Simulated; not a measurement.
# Angle-resolved view of the (100) face of wurtzite AlN (12-atom slab)

Aim: the bands that angle-resolved photoemission would see on the (100) face of wurtzite AlN (12-atom slab), and the vacuum level.

Method: DFT, PBEsol, plane-wave PAW, scalar-relativistic; PAW set soft_1.

### 1. Set-up

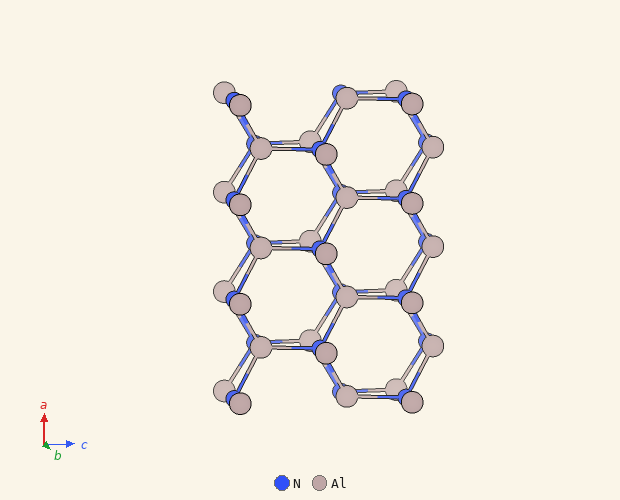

Start, viewed from the side, with the c axis across the page; nitrogen blue, aluminium light grey. 3×1×1 cells are drawn. Some periodic images of atoms are drawn too.

The cell holds 12 atoms: 6 N and 6 Al. Its edges and angles: a = 3.113 Å, b = 4.981 Å, c = 19.291 Å, α = 90.0°, β = 90.0°, γ = 90.0°. It derives from AlN. How the cell was made: stoichiometric; both faces alike; atoms in the cell: 12. Regions: L1, 2 atoms (1 Al and 1 N); L2, 2 atoms (1 N and 1 Al); L3, 2 atoms (1 Al and 1 N); mid, 2 atoms (1 Al and 1 N); rest, 4 atoms (2 Al and 2 N). Vacuum lies along c.

As a file:

```cif
data_structure
_symmetry_space_group_name_H-M 'P 1'
_symmetry_Int_Tables_number 1
_cell_length_a 3.1130
_cell_length_b 4.9810
_cell_length_c 19.2905
_cell_angle_alpha 90.000
_cell_angle_beta 90.000
_cell_angle_gamma 90.000
_cell_volume 299.12
loop_
_atom_site_label
_atom_site_type_symbol
_atom_site_fract_x
_atom_site_fract_y
_atom_site_fract_z
_atom_site_occupancy
N1 N 0.50000 0.12000 0.66305 1
Al2 Al 0.50000 0.50000 0.66305 1
Al3 Al 0.00000 0.00000 0.61646 1
N4 N 0.00000 0.62000 0.61646 1
Al5 Al 0.00000 0.50000 0.52329 1
N6 N 0.00000 0.12000 0.52329 1
Al7 Al 0.50000 0.00000 0.47671 1
N8 N 0.50000 0.62000 0.47671 1
Al9 Al 0.50000 0.50000 0.38354 1
N10 N 0.50000 0.12000 0.38354 1
N11 N 0.00000 0.62000 0.33695 1
Al12 Al 0.00000 0.00000 0.33695 1
```

### 2. Relaxation

The cut or typed positions aren't at rest, and spectra shift with geometry, so the relaxation comes first. 4 atoms are held to stand for the bulk.

input.yaml

```yaml
crystal:
  lattice:
    - [3.113, 0.0, 0.0]
    - [0.0, 4.981, 0.0]
    - [0.0, 0.0, 19.290519858]
  atoms:
    - { symbol: "N", position: [0.5, 0.12, 0.663046924] }
    - { symbol: Al, position: [0.5, 0.5, 0.663046924] }
    - { symbol: Al, position: [1.0, 0.0, 0.616462089] }
    - { symbol: "N", position: [1.0, 0.62, 0.616462089] }
    - { symbol: Al, position: [1.0, 0.5, 0.523292418] }
    - { symbol: "N", position: [1.0, 0.12, 0.523292418] }
    - { symbol: Al, position: [0.5, 0.0, 0.476707582] }
    - { symbol: "N", position: [0.5, 0.62, 0.476707582] }
    - { symbol: Al, position: [0.5, 0.5, 0.383537911] }
    - { symbol: "N", position: [0.5, 0.12, 0.383537911] }
    - { symbol: "N", position: [1.0, 0.62, 0.336953076] }
    - { symbol: Al, position: [1.0, 0.0, 0.336953076] }
kpoints:
  mp_grid: { grid: [8, 4, 1] }
scf:
  occupations: { method: fermi_dirac, width: 0.02 }
  n_extra_bands: 11
hamiltonian:
  xc: pbesol
  pseudopotentials: { kind: paw, paw: { folder: soft_1 }, xc_functional: pbe }
output:
  forces: true
  write_potential: true
  volumetric_format: []
relax:
  f_tol: 0.03
  max_steps: 45
  constraints: [{ sites: [4, 5, 6, 7] }]
```

Command:

```
$ dft run input.yaml --threads 4 --pin off --max-ram 11264MiB --backend cpu --events-out ev --progress --plain --runs-dir out
```

Numbers of over 12 decimals in the logs are rounded to 6 here.

Output:

```text
scf.n_extra_bands = 11 over 24 filled bands (N_el = 48.0): the run solves 35 bands
Engine: dft, aarch64-unknown-linux-gnu
Pseudopotentials: kind: paw
Pseudopotential: N, paw, valence charge 5, recommended cutoff 420 eV (normal), soft_1/N.paw
Pseudopotential: Al, paw, valence charge 3, recommended cutoff 420 eV (normal), soft_1/Al.paw
Functional definition: PBEsol
  exchange = pbesol_x
  correlation = pbesol_c
Crystal: 12 atoms, lattice volume = 299.116 Å³
Basis set: ecut = 420 eV, 5895 PW (Γ), exchange–correlation on 48×72×270 points (8 copies of the dense FFT grid, shifted against one another)
Bands: 35, of which v1, the nominal top of the filled ones, is band 24 counted from 1 (23 counted from 0)
Symmetry: 4 space group operations
Space group: Pmn21 (ITA 31), of the structure as read, at distance tolerance 6.7e-5 Å
k-points: 15 of 32 (time reversal used)
Non-local potential: N, projectors of the file, l = 0: 2, l = 1: 2, l = 2: 1
Non-local potential: Al, projectors of the file, l = 0: 2, l = 1: 2, l = 2: 1
PAW form: soft (Blöchl's): semilocal exchange-correlation on the pseudo side does not see the compensation charge
PAW frozen core: N, regenerated for the run's functional, and the local potential with it (the file was generated under x = pbe(κ = 0.804, μ = 0.219515), c = pbe(β = 0.066725))
PAW frozen core: Al, regenerated for the run's functional, and the local potential with it (the file was generated under x = pbe(κ = 0.804, μ = 0.219515), c = pbe(β = 0.066725))
PAW one-centre angular grid: N, 110 points (default); XC on 64 Gauss nodes
PAW one-centre angular grid: Al, 110 points (default); XC on 64 Gauss nodes
Initial density: superposition of atomic densities (neutral atoms: chi_scale 0, normalization atom)
Initial wavefunctions: pseudopotential atomic-orbital guess
Functional: x = pbesol(κ = 0.804, μ = 0.123457), c = pbesol(β = 0.046)
SCF iter   1: F=—  HF=-5447.385055 eV  |F-HF|=—  |Δ(HF+E_count)|=         —  Δρ=1.14e-1  dr2=5.51e1  ethr=3.10e-3  ⟨swp⟩=8.9  Hψ=2988  notcnv=0  defer=5
preconditioner: auto → Resta (q_TF=auto, 2.011 Å⁻¹)  ε∞=2.2  [insulator: Δε(μ)=4.573 eV  Ē_g=13.612 eV  σ=0.020 eV  W_gap=1.00  n_scr=30 (ndim 8)  ℏωp=14.9 eV  f_vac=0.462  D(μ)=0.00/eV (n_scr^D=0)  ε∞_Penn≈2.2  vacuum switching on, ρ_ref=1.3e-2 e/Å³]
SCF iter   2: F=—  HF=-5431.471950 eV  |F-HF|=—  |Δ(HF+E_count)|=    1.59e1  Δρ=4.81e-2  dr2=3.69e0  ethr=3.10e-3  ⟨swp⟩=5.1  Hψ=1690  notcnv=0  defer=52
SCF iter   3: F=—  HF=-5430.579237 eV  |F-HF|=—  |Δ(HF+E_count)|=   8.93e-1  Δρ=1.87e-2  dr2=9.24e-1  ethr=3.10e-3  ⟨swp⟩=2.1  Hψ=1058  notcnv=0  defer=52
SCF iter   4: F=—  HF=-5430.535188 eV  |F-HF|=—  |Δ(HF+E_count)|=   4.40e-2  Δρ=1.69e-2  dr2=1.05e0  ethr=1.92e-3  ⟨swp⟩=3.7  Hψ=955  notcnv=0  defer=52
SCF iter   5: F=—  HF=-5430.332934 eV  |F-HF|=—  |Δ(HF+E_count)|=   2.02e-1  Δρ=2.29e-3  dr2=2.73e-2  ethr=1.92e-3  ⟨swp⟩=3.1  Hψ=985  notcnv=0  defer=52
SCF iter   6: F=—  HF=-5430.332296 eV  |F-HF|=—  |Δ(HF+E_count)|=   6.38e-4  Δρ=1.13e-3  dr2=1.37e-2  ethr=5.68e-5  ⟨swp⟩=4.7  Hψ=1139  notcnv=0  defer=52
SCF iter   7: F=—  HF=-5430.329575 eV  |F-HF|=—  |Δ(HF+E_count)|=   2.72e-3  Δρ=3.64e-4  dr2=1.38e-3  ethr=2.86e-5  ⟨swp⟩=4.1  Hψ=908  notcnv=0  defer=52
SCF iter   8: F=—  HF=-5430.329431 eV  |F-HF|=—  |Δ(HF+E_count)|=   1.45e-4  Δρ=1.58e-4  dr2=8.79e-5  ethr=2.88e-6  ⟨swp⟩=3.1  Hψ=760  notcnv=0  defer=52
SCF iter   9: F=-5430.329413 eV  HF=-5430.329424 eV  |F-HF|=1.08e-5  |Δ(HF+E_count)|=   6.66e-6  Δρ=3.84e-5  dr2=1.66e-5  ethr=4.69e-8  ⟨swp⟩=12.2  Hψ=4908  notcnv=0
SCF 1 converged in 9 iterations: F = -5430.329413 eV  dr2 = 1.66e-5
  greatest PAW one-centre occupation: 0.791 electrons in one spin orbital (limit 2), on the N atom at site 9 (counted from 0), in its partial waves of l = 0
relax step   1: F+E_penalty+E_count = -5430.32941337 eV  Δ(F+E_penalty+E_count) = +0.000e0 eV  max|allowed force component| = 1.954e0 eV/Å  Δτ_max = 0.0000 Å  (9 SCF iters, dr2 threshold 2.25e-5 eV, accepted)
Initial density: handed on by an earlier stage of this run
Initial wavefunctions: those handed on with the density
iter 1 solved again at ethr=3.31e-4 eV; its pass at ethr=3.10e-3 eV (dr2=1.59e-1 eV) is discarded
SCF iter   1: F=—  HF=-5431.028785 eV  |F-HF|=—  |Δ(HF+E_count)|=         —  Δρ=6.86e-3  dr2=1.59e-1  ethr=3.31e-4  ⟨swp⟩=2.3  Hψ=2682  notcnv=0  defer=60
preconditioner: auto → Resta (q_TF=auto, 2.011 Å⁻¹)  ε∞=2.7  [insulator: Δε(μ)=2.257 eV  Ē_g=11.316 eV  σ=0.020 eV  W_gap=1.00  n_scr=30 (ndim 8)  ℏωp=14.9 eV  f_vac=0.505  D(μ)=0.00/eV (n_scr^D=0)  ε∞_Penn≈2.7  vacuum switching on, ρ_ref=9.3e-3 e/Å³]
SCF iter   2: F=—  HF=-5431.003070 eV  |F-HF|=—  |Δ(HF+E_count)|=   2.57e-2  Δρ=3.39e-3  dr2=3.68e-2  ethr=3.31e-4  ⟨swp⟩=2.5  Hψ=889  notcnv=0  defer=60
SCF iter   3: F=—  HF=-5430.999887 eV  |F-HF|=—  |Δ(HF+E_count)|=   3.18e-3  Δρ=1.65e-3  dr2=9.41e-3  ethr=7.67e-5  ⟨swp⟩=2.8  Hψ=972  notcnv=0  defer=64
SCF iter   4: F=—  HF=-5431.000584 eV  |F-HF|=—  |Δ(HF+E_count)|=   6.97e-4  Δρ=9.10e-4  dr2=2.76e-3  ethr=1.96e-5  ⟨swp⟩=3.1  Hψ=888  notcnv=0  defer=64
SCF iter   5: F=—  HF=-5431.000544 eV  |F-HF|=—  |Δ(HF+E_count)|=   3.99e-5  Δρ=1.94e-4  dr2=1.85e-4  ethr=5.75e-6  ⟨swp⟩=2.0  Hψ=846  notcnv=0  defer=64
SCF iter   6: F=-5431.000652 eV  HF=-5431.000643 eV  |F-HF|=8.87e-6  |Δ(HF+E_count)|=   9.91e-5  Δρ=6.28e-5  dr2=2.03e-5  ethr=2.08e-7  ⟨swp⟩=10.9  Hψ=4677  notcnv=0
SCF 2 converged in 6 iterations: F = -5431.000652 eV  dr2 = 2.03e-5
relax step   2: F+E_penalty+E_count = -5431.00065158 eV  Δ(F+E_penalty+E_count) = -6.712e-1 eV  max|allowed force component| = 1.040e0 eV/Å  Δτ_max = 0.1597 Å  (6 SCF iters, dr2 threshold 1.00e-4 eV, accepted)
SCF iter   1: F=—  HF=-5431.352968 eV  |F-HF|=—  |Δ(HF+E_count)|=         —  Δρ=9.54e-3  dr2=3.41e-1  ethr=1.76e-3  ⟨swp⟩=3.3  Hψ=1510  notcnv=0  defer=77
preconditioner: auto → Resta (q_TF=auto, 2.011 Å⁻¹)  ε∞=2.7  [insulator: Δε(μ)=2.675 eV  Ē_g=11.522 eV  σ=0.020 eV  W_gap=1.00  n_scr=30 (ndim 8)  ℏωp=14.9 eV  f_vac=0.510  D(μ)=0.00/eV (n_scr^D=0)  ε∞_Penn≈2.7  vacuum switching on, ρ_ref=9.6e-3 e/Å³]
SCF iter   2: F=—  HF=-5431.260595 eV  |F-HF|=—  |Δ(HF+E_count)|=   9.24e-2  Δρ=3.87e-3  dr2=5.74e-2  ethr=7.11e-4  ⟨swp⟩=2.9  Hψ=1087  notcnv=0  defer=72
SCF iter   3: F=—  HF=-5431.249250 eV  |F-HF|=—  |Δ(HF+E_count)|=   1.13e-2  Δρ=1.84e-3  dr2=1.06e-2  ethr=1.19e-4  ⟨swp⟩=2.0  Hψ=850  notcnv=0  defer=72
SCF iter   4: F=—  HF=-5431.247647 eV  |F-HF|=—  |Δ(HF+E_count)|=   1.60e-3  Δρ=4.63e-4  dr2=5.99e-4  ethr=2.21e-5  ⟨swp⟩=2.1  Hψ=917  notcnv=0  defer=72
SCF iter   5: F=—  HF=-5431.247831 eV  |F-HF|=—  |Δ(HF+E_count)|=   1.83e-4  Δρ=2.36e-4  dr2=1.86e-4  ethr=1.25e-6  ⟨swp⟩=2.1  Hψ=909  notcnv=0  defer=72
SCF iter   6: F=-5431.247833 eV  HF=-5431.247833 eV  |F-HF|=1.22e-7  |Δ(HF+E_count)|=   2.53e-6  Δρ=5.88e-5  dr2=1.07e-5  ethr=1.41e-7  ⟨swp⟩=10.8  Hψ=4727  notcnv=0
SCF 3 converged in 6 iterations: F = -5431.247833 eV  dr2 = 1.07e-5
  greatest PAW one-centre occupation: 0.794 electrons in one spin orbital (limit 2), on the N atom at site 10 (counted from 0), in its partial waves of l = 0
relax step   3: F+E_penalty+E_count = -5431.24783318 eV  Δ(F+E_penalty+E_count) = -2.472e-1 eV  max|allowed force component| = 8.103e-1 eV/Å  Δτ_max = 0.1049 Å  (6 SCF iters, dr2 threshold 6.76e-5 eV, accepted)
SCF iter   1: F=—  HF=-5431.299362 eV  |F-HF|=—  |Δ(HF+E_count)|=         —  Δρ=2.98e-3  dr2=4.05e-2  ethr=9.13e-4  ⟨swp⟩=3.1  Hψ=1197  notcnv=0  defer=72
preconditioner: auto → Resta (q_TF=auto, 2.011 Å⁻¹)  ε∞=2.7  [insulator: Δε(μ)=2.549 eV  Ē_g=11.493 eV  σ=0.020 eV  W_gap=1.00  n_scr=30 (ndim 8)  ℏωp=14.9 eV  f_vac=0.509  D(μ)=0.00/eV (n_scr^D=0)  ε∞_Penn≈2.7  vacuum switching on, ρ_ref=9.6e-3 e/Å³]
SCF iter   2: F=—  HF=-5431.286391 eV  |F-HF|=—  |Δ(HF+E_count)|=   1.30e-2  Δρ=1.17e-3  dr2=5.24e-3  ethr=8.44e-5  ⟨swp⟩=2.8  Hψ=1052  notcnv=0  defer=73
SCF iter   3: F=—  HF=-5431.285024 eV  |F-HF|=—  |Δ(HF+E_count)|=   1.37e-3  Δρ=7.36e-4  dr2=1.61e-3  ethr=1.09e-5  ⟨swp⟩=2.1  Hψ=865  notcnv=0  defer=73
SCF iter   4: F=—  HF=-5431.284704 eV  |F-HF|=—  |Δ(HF+E_count)|=   3.21e-4  Δρ=1.94e-4  dr2=1.12e-4  ethr=3.35e-6  ⟨swp⟩=2.1  Hψ=783  notcnv=0  defer=73
SCF iter   5: F=-5431.284688 eV  HF=-5431.284699 eV  |F-HF|=1.06e-5  |Δ(HF+E_count)|=   4.99e-6  Δρ=7.81e-5  dr2=2.14e-5  ethr=2.08e-7  ⟨swp⟩=10.6  Hψ=4654  notcnv=0
SCF 4 converged in 5 iterations: F = -5431.284688 eV  dr2 = 2.14e-5
  greatest PAW one-centre occupation: 0.793 electrons in one spin orbital (limit 2), on the N atom at site 10 (counted from 0), in its partial waves of l = 0
relax step   4: F+E_penalty+E_count = -5431.28468810 eV  Δ(F+E_penalty+E_count) = -3.685e-2 eV  max|allowed force component| = 7.337e-2 eV/Å  Δτ_max = 0.0349 Å  (5 SCF iters, dr2 threshold 1.00e-4 eV, accepted)
SCF iter   1: F=—  HF=-5431.286663 eV  |F-HF|=—  |Δ(HF+E_count)|=         —  Δρ=5.97e-4  dr2=1.60e-3  ethr=5.54e-5  ⟨swp⟩=3.3  Hψ=1221  notcnv=0  defer=71
preconditioner: auto → Resta (q_TF=auto, 2.011 Å⁻¹)  ε∞=2.7  [insulator: Δε(μ)=2.497 eV  Ē_g=11.474 eV  σ=0.020 eV  W_gap=1.00  n_scr=30 (ndim 8)  ℏωp=14.9 eV  f_vac=0.508  D(μ)=0.00/eV (n_scr^D=0)  ε∞_Penn≈2.7  vacuum switching on, ρ_ref=9.5e-3 e/Å³]
SCF iter   2: F=—  HF=-5431.286106 eV  |F-HF|=—  |Δ(HF+E_count)|=   5.57e-4  Δρ=2.62e-4  dr2=3.07e-4  ethr=3.34e-6  ⟨swp⟩=2.8  Hψ=930  notcnv=0  defer=71
SCF iter   3: F=—  HF=-5431.286005 eV  |F-HF|=—  |Δ(HF+E_count)|=   1.00e-4  Δρ=1.05e-4  dr2=3.61e-5  ethr=6.39e-7  ⟨swp⟩=2.0  Hψ=730  notcnv=0  defer=71
SCF iter   4: F=—  HF=-5431.285878 eV  |F-HF|=—  |Δ(HF+E_count)|=   1.27e-4  Δρ=4.09e-5  dr2=5.64e-6  ethr=7.53e-8  ⟨swp⟩=2.0  Hψ=788  notcnv=0  defer=71
SCF iter   5: F=—  HF=-5431.285878 eV  |F-HF|=—  |Δ(HF+E_count)|=   2.29e-9  Δρ=9.56e-6  dr2=3.67e-7  ethr=1.18e-8  ⟨swp⟩=2.7  Hψ=827  notcnv=0  defer=71
SCF iter   6: F=-5431.285878 eV  HF=-5431.285878 eV  |F-HF|=2.40e-8  |Δ(HF+E_count)|=   1.93e-7  Δρ=4.67e-6  dr2=6.78e-8  ethr=2.08e-10  ⟨swp⟩=10.0  Hψ=3710  notcnv=0
SCF 5 converged in 6 iterations: F = -5431.285878 eV  dr2 = 6.78e-8
relax step   5: F+E_penalty+E_count = -5431.28587822 eV  Δ(F+E_penalty+E_count) = -1.190e-3 eV  max|allowed force component| = 2.659e-2 eV/Å  Δτ_max = 0.0073 Å  (6 SCF iters, accepted)
NSCF: frozen V_eff on 15 k-points
the band table was solved once a step of the walk had ended and its energy, with any forces and stress, was formed, with the checks that follow a solve (3951 applications of the Hamiltonian). They found nothing against the state; the energy, forces and stress were not computed again (output.eigenvalues in the input reference)
WARN: The output density's exchange-correlation potential varies sharply where the density is thin. Do not read a vacuum level from v_tot or v_xc, or from such a field of the output density. On a cell that repeats whose density bears no net charge and no dipole along the vacuum's axis use v_es (v_loc + v_h of the components); under efield.dipole_correction with no amplitude use v_es + v_field, which holds any externa [...]
SCF converged after 6 iterations
Free energy (F): -5431.285878 eV
Harris-Foulkes:  -5431.285878 eV  (|F-HF|=2.40e-8)
Internal energy: -5431.285878 eV  (E = F + TS)
E sigma→0 (E₀):  -5431.285878 eV
Fermi energy:    1.078910 eV
--- Per-component energies (eV) ---
  E_band       = -263.286484
  E_kinetic    = 930.256530
  E_local      = -16538.150455  (includes V_loc(G=0)·N_el)
  E_nonlocal   = 271.258462
  E_hartree    = 7926.381314
  E_xc         = -584.817867
  E_vxc        = -634.637145  (∫ρ·V_xc dr)
  E_paw        = -3482.280340  (= ΣΔE_a)
  E_vpaw       = -144.774930  (= ΣTr[D̂ρ^β])
  E_aug_tail   = 0.005078  (compensation charges beyond the density's cutoff)
  E_ewald      = 6045.777975
  E_core_change = 0.283427  (= ΣΔE_core)
  E_smearing   = -0.000000  (= −TS)
  E_closure    = -0.000000  (closes the sum)
  Σ components = -5431.285878   (vs F -5431.285878, Δ=0.00e0)
--- Forces (eV/Å), atoms counted from 1 ---
  atom   1  N      0.00000000    -0.00573217     0.00997180
  atom   2  Al     0.00000000    -0.00295293    -0.01329540
  atom   3  Al     0.00000000     0.00438103    -0.02658646
  atom   4  N      0.00000000     0.00785914     0.01666357
  atom   5  Al     0.00000000     0.15995479    -0.77919169
  atom   6  N      0.00000000    -0.16349562    -0.28154753
  atom   7  Al     0.00000000     0.15995479     0.77919169
  atom   8  N      0.00000000    -0.16349562     0.28154753
  atom   9  Al     0.00000000     0.00438103     0.02658646
  atom  10  N      0.00000000     0.00785914    -0.01666357
  atom  11  N      0.00000000    -0.00573217    -0.00997180
  atom  12  Al     0.00000000    -0.00295293     0.01329540
  max |Σ_I F_I| component: 2.85e-5 eV/Å
--- Band table (eV; the first three rows and the last of 15) ---
  k-point 0: bands = [... 20 lower, -0.6291, -0.5149, -0.4197, -0.2475, 2.3172, 2.9613, 4.8507, 5.2824, ... 7 higher]
  k-point 1: bands = [... 20 lower, -0.7095, -0.6037, -0.5294, -0.3305, 2.8667, 3.1455, 4.5988, 5.2081, ... 7 higher]
  k-point 2: bands = [... 20 lower, -0.7177, -0.7177, -0.4655, -0.4655, 3.1701, 3.1701, 5.0057, 5.0057, ... 7 higher]
  k-point 14: bands = [... 20 lower, -1.3024, -1.3024, -0.2308, -0.2308, 3.6909, 3.6909, 5.0965, 5.0965, ... 7 higher]
--- Relaxed structure (5 steps of the walk, 5 accepted, 0 SCFs on fresh bases) ---
  F+E_penalty+E_count = -5431.28587822 eV   max|allowed force component| = 2.659e-2 eV/Å
  atoms:
    - { symbol: N, position: [0.500000, 0.123530, 0.661121] }
    - { symbol: Al, position: [0.500000, 0.476115, 0.651092] }
    - { symbol: Al, position: [1.000000, 0.00764269, 0.620893] }
    - { symbol: N, position: [1.000000, 0.625927, 0.618470] }
    - { symbol: Al, position: [1.000000, 0.5, 0.523292418] }
    - { symbol: N, position: [1.000000, 0.12, 0.523292418] }
    - { symbol: Al, position: [0.500000, 0.0, 0.476708] }
    - { symbol: N, position: [0.500000, 0.62, 0.476708] }
    - { symbol: Al, position: [0.500000, 0.507643, 0.379107] }
    - { symbol: N, position: [0.500000, 0.125927, 0.381530] }
    - { symbol: N, position: [1.000000, 0.623530, 0.338879] }
    - { symbol: Al, position: [1.000000, -0.023885, 0.348908] }
```

Elapsed: 15 s, on 4 threads of Arm Neoverse V2, shared host; peak memory 0.6 GiB; 57 s of CPU time.

The steps of the relaxation:

```tsv
step	energy less that of the first step (eV)	largest force component (eV/Å)
1	0.0000	1.9538
2	-0.6712	1.0403
3	-0.9184	0.8103
4	-0.9553	0.0734
5	-0.9565	0.0266
```

Forces are held to the 4 operations that the run works with; a distortion that breaks them can't arise in this run.

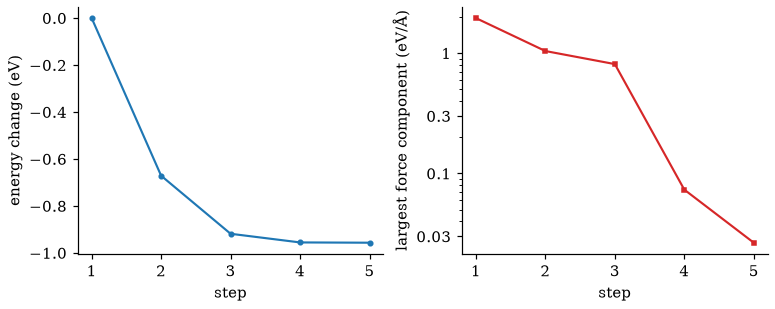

Energy and largest force along the relaxation.

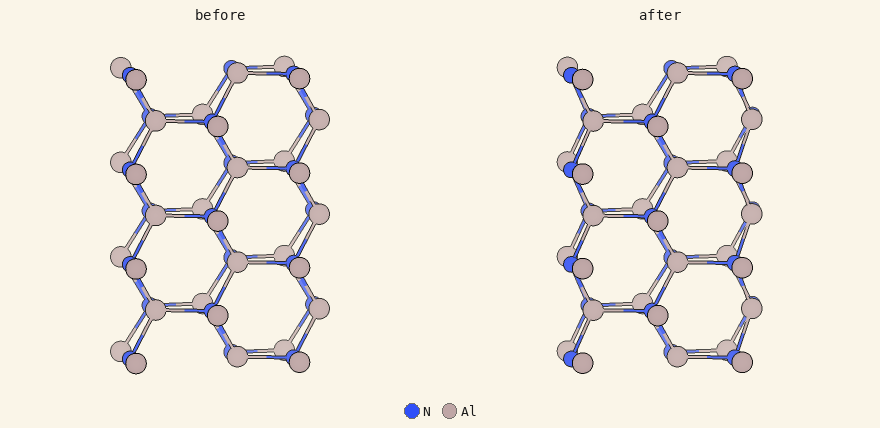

Before and after, at one scale.

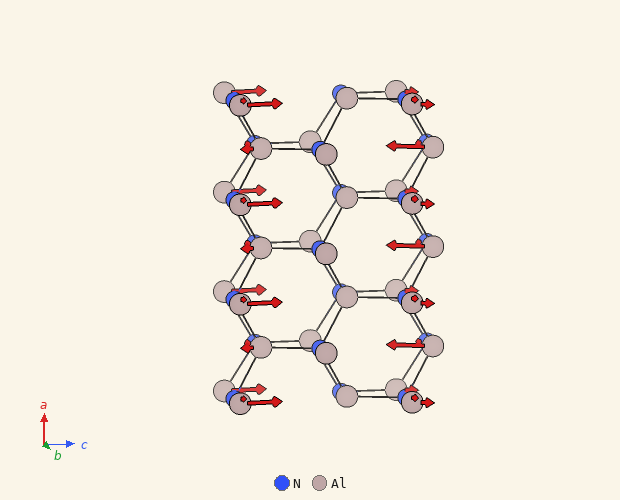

Displacements in the relaxation, exaggerated; the longest in the cell stands for 0.26 Å. 3×1×1 cells are drawn. Some periodic images of atoms are drawn too.

The atoms that moved most (Å):

```tsv
atom	dx	dy	dz	length
Al12	0.000	-0.119	0.231	0.259
Al2	0.000	-0.119	-0.231	0.259
Al3	0.000	0.038	0.085	0.094
Al9	0.000	0.038	-0.085	0.094
N4	0.000	0.030	0.039	0.049
N10	0.000	0.030	-0.039	0.049
N11	0.000	0.018	0.037	0.041
N1	0.000	0.018	-0.037	0.041
```

A gap read on the k-mesh alone can miss the band edges.

This step gave:

```
free energy                                                         : -5431.2859 eV
Fermi energy                                                        : 1.079 eV
symmetry operations                                                 : 4
gap on the k-mesh                                                   : 2.497 eV
ionisation potential, upper face                                    : 5.604 eV
upper vacuum level less the lowest empty level (Kohn–Sham affinity) : 3.107 eV
ionisation potential, lower face                                    : 5.604 eV
```

The relaxation ends 80 meV an atom lower, with a largest force component of 0.027 eV/Å on the free atoms.

(Part 1 of 2 ends here.)

[Logs are printed without paths, hosts, clocks, repeated set-up lines and the standing remarks that a program may print on its own settings, such as how far it seeks lower states.]

[Hosts, paths, dates, database ids (printed as entryN), source tags and the programs' standing remarks are cut or masked in the printed files.]

[Maps of the electrostatic potential energy from the program leave out the sawtooth potential of an applied field or a dipole correction, so their vacuum need not be flat; work functions include it.]
